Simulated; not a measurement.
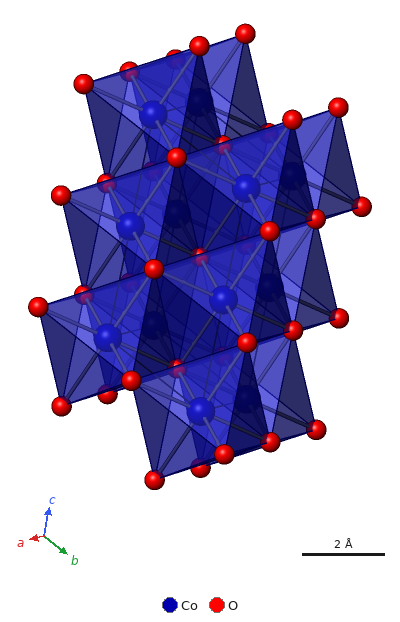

The structure (polyhedral view of the cell of the calculation, seen slightly off an axis; polyhedra are completed across the faces of the cell).

# Single-point calculation, with input and output: CoO

- system: CoO (I4/mmm, 4 atoms in the cell)
- method: DFT PBE+U, scalar-relativistic, plane waves, PAW, Ueff = 1.3 eV on Co d, spin-polarised

The structure derives from an entry of the Crystallography Open Database. It belongs to a series of runs on one base structure; here: antiferromagnetic, doubled cell, propagation vector (0, 0, 1/2). Figures and captions count atoms from 1; the log counts them from 0 in places.

The input
```yaml
crystal:
  lattice:
    - [-1.5080004431, 1.5080004431, 2.1072503604]
    - [1.5080004431, -1.5080004431, 2.1072503604]
    - [3.0160008862, 3.0160008862, -4.2145007208]
  atoms:
    - { symbol: Co, position: [0.0, 0.0, 0.0], spin: 3.0 }
    - { symbol: O, position: [0.5, 0.5, 0.0] }
    - { symbol: Co, position: [0.0, 0.0, 0.5], spin: -3.0 }
    - { symbol: O, position: [0.5, 0.5, 0.5] }
basis:
  ecutwfc: 420
  ecutrho_ratio: 4
kpoints:
  mp_grid: { grid: [14, 14, 7] }
hamiltonian:
  xc: pbe
  hubbard: { sites: [{ species: Co, l: d, u_eff: 1.3 }] }
scf:
  occupations: { method: gaussian, width: 0.05 }
  lower_state_search: "off"
output:
  forces: true
  stress: true
  eigenvalues: true
  populations: true
  hubbard: { sites: [{ species: Co, l: d }] }
  write_density: true
  write_potential: true
  elf: true
  volumetric_format: npy
magnetization:
  spin_polarized: true
checkpoint:
  read: start.run
  write: ck
  compress: false
  write_wavefunctions: false
  write_every: 100000
```

Command:
```bash
dft run input.yaml --threads 4 --pin off --max-ram 9216MiB --backend cpu --events-out ev --progress --plain --runs-dir out
```

Output
```
checkpoint.read: the saved state is not known to keep all of this run's symmetry; the run is made under 2 of its 8 symmetry operations, on 688 k-points of its mesh in the place of 228
Co: projections on atomic orbitals take those of the free atom [Ne] 3s2 3p6 3d7 4s2, of charge +0.00 (hamiltonian.pseudopotentials.projection_atoms); the dataset's partial waves leave at most 1.4e-6 of an orbital's norm unspanned inside its sphere
O: projections on atomic orbitals take those of the free atom [He] 2s2 2p4, of charge +0.00 (hamiltonian.pseudopotentials.projection_atoms); the dataset's partial waves leave at most 1.9e-8 of an orbital's norm unspanned inside its sphere
Engine: dft, aarch64-unknown-linux-gnu
Pseudopotentials: kind: paw
Pseudopotential: Co, paw, valence charge 17, recommended cutoff 420 eV (normal), Co.paw
Pseudopotential: O, paw, valence charge 6, recommended cutoff 420 eV (normal), O.paw
Functional definition: PBE
  parameter kappa = 0.804
  parameter beta = 0.06672455060314922
  exchange = pbe_x(kappa = kappa, mu = beta*pi^2/3)
  correlation = pbe_c(beta = beta)
Crystal: 4 atoms, lattice volume = 38.336 Å³
Basis set: ecut = 420 eV, 723 PW (Γ), exchange–correlation on 48×48×90 points (8 copies of the dense FFT grid, shifted against one another)
Bands: 32, of which v1, the nominal top of the filled ones, is band 23 counted from 1 (22 counted from 0)
Symmetry: 2 space group operations
k-points: 688 of 1372
Non-local potential: Co, projectors of the file, l = 0: 3, l = 1: 2, l = 2: 3, l = 3: 1
Non-local potential: O, projectors of the file, l = 0: 2, l = 1: 2, l = 2: 1
PAW form: soft (Blöchl's): semilocal exchange-correlation on the pseudo side does not see the compensation charge
PAW one-centre angular grid: Co, 590 points (default); XC on 64 Gauss nodes
PAW one-centre angular grid: O, 110 points (default); XC on 64 Gauss nodes
Initial density: read from a saved state, or passed on in memory by an earlier SCF of this step, an earlier step, the calling program or the single point that the run made first
Stability of the state it starts from, as read at its close in the collinear treatment: read near zero (lowest Ritz value 0.080 of the free energy's curvature over one without interaction, by its minimisation under the symmetry group of the SCF that read it); nothing settles its magnetic order
Starting moments: Σ|m| = 6 μB on 2 of 4 sites; this step starts from the density that it was given
Initial wavefunctions: pseudopotential atomic-orbital guess
Functional: x = pbe(κ = 0.804, μ = 0.2195149727645171), c = pbe(β = 0.06672455060314922)
iter 1 solved again at ethr=1.30e-8 eV; its pass at ethr=3.10e-3 eV (dr2=5.98e-6 eV) is discarded
SCF iter   1: F=—  HF=-11383.423954 eV  |F-HF|=—  |Δ(HF+E_count)|=         —  Δρ=1.56e-5 (↑1.56e-5 ↓1.56e-5)  dr2=1.60e-7  dr2_m=2.47e-8  M=0.000 μB ∫|m|=5.613 μB  β_m=0.30  ethr=1.30e-8  ⟨swp⟩=3.7  Hψ=292364  notcnv=0
preconditioner: auto → none  [insulator: Δε(μ)=0.177 eV  Ē_g=12.711 eV  σ=0.050 eV  W_gap=0.99  n_scr=14 (ndim 8)  ℏωp=32.8 eV  f_vac=0.000  D(μ)=0.00/eV (n_scr^D=0)  ε∞_Penn≈7.7]
SCF iter   2: F=-11383.423954 eV  HF=-11383.423954 eV  |F-HF|=1.01e-8  |Δ(HF+E_count)|=   1.67e-8  Δρ=1.07e-5 (↑1.07e-5 ↓1.07e-5)  dr2=3.15e-8  dr2_m=1.88e-8  M=-0.000 μB ∫|m|=5.613 μB  ethr=2.17e-10  ⟨swp⟩=7.1  Hψ=263313  notcnv=0
SCF 1 converged in 2 iterations: F = -11383.423954 eV  dr2 = 3.15e-8
  greatest PAW one-centre occupation: 1.004 electrons in one spin orbital (limit 2), on the Co atom at site 2 (counted from 0), in its partial waves of l = 1
SCF converged after 2 iterations
Magnetization: -0.0000 μB (23.0000 up, 23.0000 down)
Absolute magnetization: 5.6160 μB (∫|ρ↑−ρ↓|, with the PAW one-centre terms)
Spin contamination: 2.9715 ħ² per cell (⟨S²⟩ above its minimum at these occupations)
Per-site moments (μB) at R_I (Å): [(2.5249710945242994, 0.8692407736650001), (0.09645196745480228, 0.8692407736650001), (-2.5249711160862853, 0.8692407736650001), (-0.09645193445994742, 0.8692407736650001)]
Free energy (F): -11383.423954 eV
Harris-Foulkes:  -11383.423954 eV  (|F-HF|=1.01e-8)
Internal energy: -11383.423952 eV  (E = F + TS)
E sigma→0 (E₀):  -11383.423953 eV
Entropy (-TS):   -0.000002 eV (-0.001 meV/atom)
Fermi energy:    14.311727 eV
--- Per-component energies (eV) ---
  E_band       = -611.765501
  E_kinetic    = 1235.695948
  E_local      = -6843.937160  (includes V_loc(G=0)·N_el)
  E_nonlocal   = 1030.101994
  E_hartree    = 2810.896908
  E_xc         = -457.746462
  E_vxc        = -588.231359  (∫ρ·V_xc dr)
  E_hubbard    = 0.509502  (on-site DFT+U / exact-exchange correction)
  E_vhub       = -8.512844  (the Hubbard potential's part of the band-sum identity)
  E_paw        = -3354.970490  (= ΣΔE_a)
  E_vpaw       = -1058.693501  (= ΣTr[D̂ρ^β])
  E_aug_tail   = 0.004971  (compensation charges beyond the density's cutoff)
  E_ewald      = -5803.979163
  E_smearing   = -0.000002  (= −TS)
  E_closure    = -0.000000  (closes the sum)
  Σ components = -11383.423954   (vs F -11383.423954, Δ=0.00e0)
--- Forces (eV/Å), atoms counted from 1 ---
  atom   1  Co     0.00000000     0.00000000     0.00000000
  atom   2  O      0.00000000     0.00000000     0.00000000
  atom   3  Co     0.00000000     0.00000000     0.00000000
  atom   4  O      0.00000000     0.00000000     0.00000000
  max |Σ_I F_I| component: 0.00e0 eV/Å
--- Stress (GPa, compression-positive) ---
        7.712414       0.558002      -0.079481
        0.557883       6.273960      -0.790225
       -0.079479      -0.789956       8.335105
  P = ⅓ Tr σ = 7.4405 GPa (74.405 kbar)
--- Band table (eV; the first three rows and the last of 1376) ---
  k-point 0 ↑: bands = ["-82.9240", "-79.7387", "-46.7221", "-45.9701", "-45.9056", "-43.2677", "-43.0025", "-42.9817", "-5.8799", "-4.5572", "7.4399", "9.2879", "9.9872", "10.0793", "10.1955", "10.4489", "10.6055", "10.9943", "11.2818", "11.3176", "11.3380", "11.8974", "12.8115", "14.4033", "14.9280", "15.1561", "15.3469", "20.3449", "24.1355", "26.0643", "30.0395", "30.2528"]
  k-point 1 ↑: bands = ["-82.9240", "-79.7388", "-46.7222", "-45.9701", "-45.9056", "-43.2678", "-43.0026", "-42.9818", "-5.8082", "-4.6082", "7.3581", "9.2690", "9.9398", "9.9745", "10.0534", "10.1978", "10.5299", "10.7226", "11.3819", "11.4767", "11.5971", "11.9203", "12.8753", "14.4504", "14.9342", "15.2943", "15.8829", "20.4435", "24.1740", "26.1438", "29.7338", "30.0046"]
  k-point 2 ↑: bands = ["-82.9240", "-79.7388", "-46.7222", "-45.9701", "-45.9057", "-43.2678", "-43.0027", "-42.9819", "-5.6107", "-4.7600", "7.2492", "9.0255", "9.2230", "9.9578", "10.0209", "10.2010", "10.3727", "10.4172", "11.5625", "11.7143", "11.9151", "11.9418", "13.0137", "14.5548", "14.9418", "15.4332", "17.2075", "20.4840", "24.5734", "26.3854", "28.5600", "29.8580"]
  k-point 687 ↓: bands = ["-82.9215", "-79.7361", "-46.7337", "-45.9833", "-45.9142", "-43.2812", "-43.0163", "-42.9944", "-4.5763", "-4.3148", "7.7945", "7.9412", "7.9514", "8.1551", "8.3587", "9.0387", "10.5381", "10.8502", "11.5867", "11.6249", "12.3160", "12.7999", "13.1223", "14.8808", "15.4705", "16.1222", "21.9911", "22.8720", "24.1596", "24.3668", "24.4459", "24.6716"]
Occupation matrices written to [file]
--- Löwdin populations: 4 sites ---
  site symbol       q [e]    m [muB]
     0     Co     15.8460     2.6200
     1      O      7.0300     0.1222
     2     Co     15.8460    -2.6200
     3      O      7.0300    -0.1222
  spilling = 0.005394 (of n_electrons = 46.000000)
--- Occupation matrices: 2 shells (run DFT+U table (all-electron-ortho-atomic); ε = 1.13e-2) ---
  Co0 d_3D: site group D4h (4/mmm); on the run's cell D2h (mmm)
  Co0 d_3D up     Tr n = 4.9743  λ = 0.992 0.993 0.994 0.995 0.999  [5× z2 0.20 (T2g 0.60) Eg(0.40)/Ag(0.40)]
  Co0 d_3D dn     Tr n = 2.3579  λ = 0.086 0.148 0.155 0.977 0.992  [yz 0.70 (T2g 1.00) Eg(0.70)/B1g(0.35) | 2× xy 0.48 (Eg 0.96) B2g(0.48)/Ag(0.96) | xz 0.73 (T2g 0.96) Eg(0.80)/B1g(0.62) | x2-y2 0.51 (T2g 0.96) B1g(0.51)/B3g(0.51)]
  Co2 d_3D: site group D4h (4/mmm); on the run's cell D2h (mmm)
  Co2 d_3D up     Tr n = 2.3579  λ = 0.086 0.148 0.155 0.977 0.992  [yz 0.70 (T2g 1.00) Eg(0.70)/B1g(0.35) | 2× xy 0.48 (Eg 0.96) B2g(0.48)/Ag(0.96) | xz 0.73 (T2g 0.96) Eg(0.80)/B1g(0.62) | x2-y2 0.51 (T2g 0.96) B1g(0.51)/B3g(0.51)]
  Co2 d_3D dn     Tr n = 4.9743  λ = 0.992 0.993 0.994 0.995 0.999  [5× z2 0.20 (T2g 0.60) Eg(0.40)/Ag(0.40)]
  Tr n, λ and their labels are of the run-group-symmetrised matrices; stabiliser: 4 of 32 elements of G0×{1,Θ} (closed), max defect 4.8e-7 at τ = 2.4e-3
```

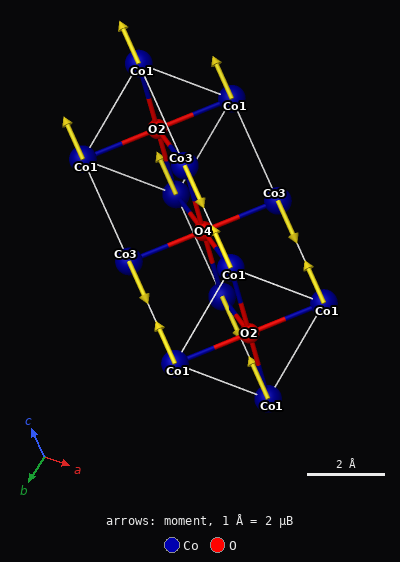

Magnetic moments of the sites as yellow arrows (ball-and-stick view of the cell of the calculation, seen at an oblique angle; atoms are numbered from 1 in the order of the input); small moments hardly show. The run is collinear, so the axis drawn is arbitrary. Site moments: Co3 (−2.52 μB); Co1 (2.52 μB); O2 (0.10 μB); O4 (−0.10 μB). They are counted near the atoms and needn't add up to the moment of the cell.

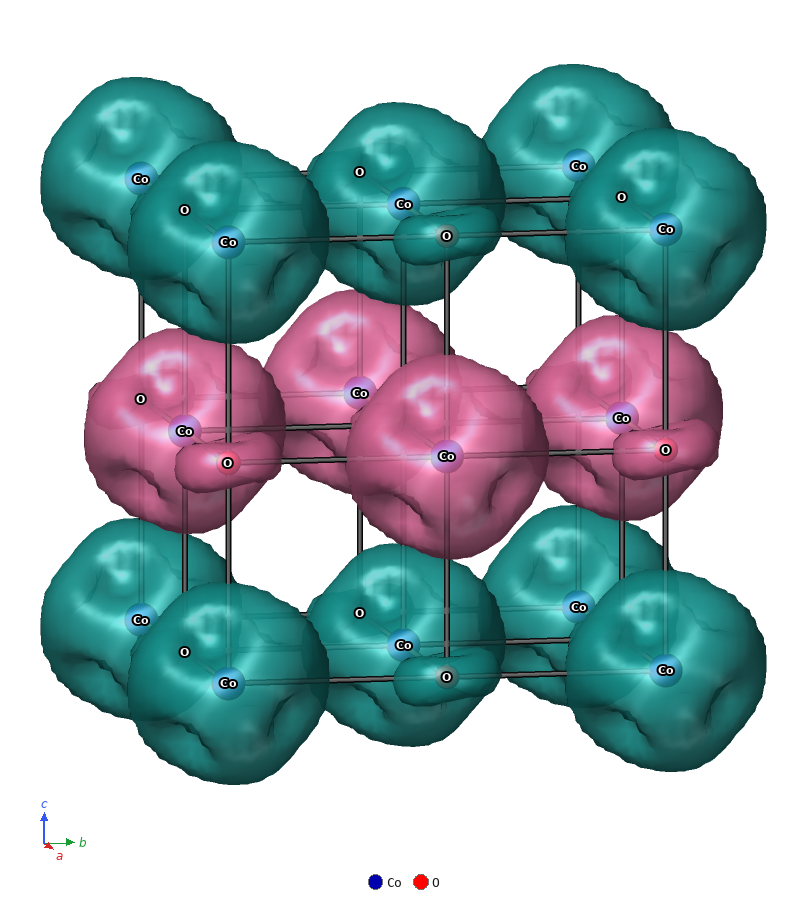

Isosurfaces of the magnetisation density (up minus down) at +0.1 (teal) and −0.1 e/Å³ (pink), seen slightly off an axis. Sticks mark near contacts. The outline is the cell set on symmetry axes of the magnetic structure. The cell of the calculation (4 atoms) carries 0.0 μB net. Core electrons are frozen (PAW), so the fields are smoothed inside the atomic spheres.

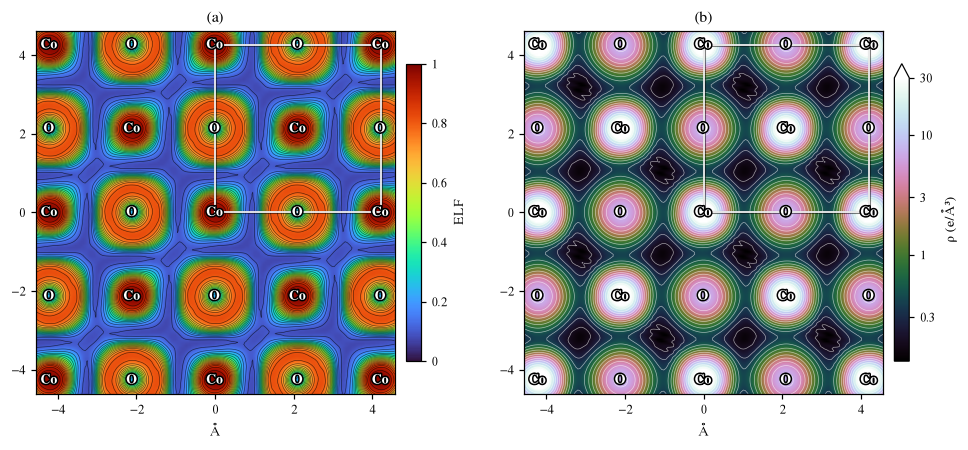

(a) ELF; (b) valence pseudo-density on the (010) plane of the conventional cell of the magnetic structure. The section cuts through Co and O sites. Co–O (2.11 Å): ρ at the midpoint is about 0.44 e/Å³; the ELF is about 0.15 at the midpoint. Away from the nuclei the density in this plane falls to 0.13 e/Å³ at its lowest. The strong features right at Co lie inside the PAW spheres (semicore, d or f shells) and say nothing about bonding.

Summary

| quantity | value |
| --- | --- |
| outcome | converged |
| space group (tolerance 0.01 Å) | I4/mmm (139) |
| electrons treated | 46 |
| free energy | −11383.4240 eV |
| Fermi energy | 14.312 eV |
| gap on the k-point mesh | 0.18 eV |
| net moment of the cell | 0.00 μB |
| integrated absolute moment | 5.62 μB |
| pressure | 7.44 GPa |
| largest force (length of the vector) | under 0.001 eV/Å |
| hardware | 4 threads of Arm Neoverse V1, 24 GiB of memory available, shared host |
| wall time | 27 s (CPU time 1.8 min) |
| peak memory | 1.7 GiB |

Remarks

The program warns: the state was not tested for a lower one. The cell is under a pressure of 7.4 GPa at this level, so it is not at its equilibrium volume.
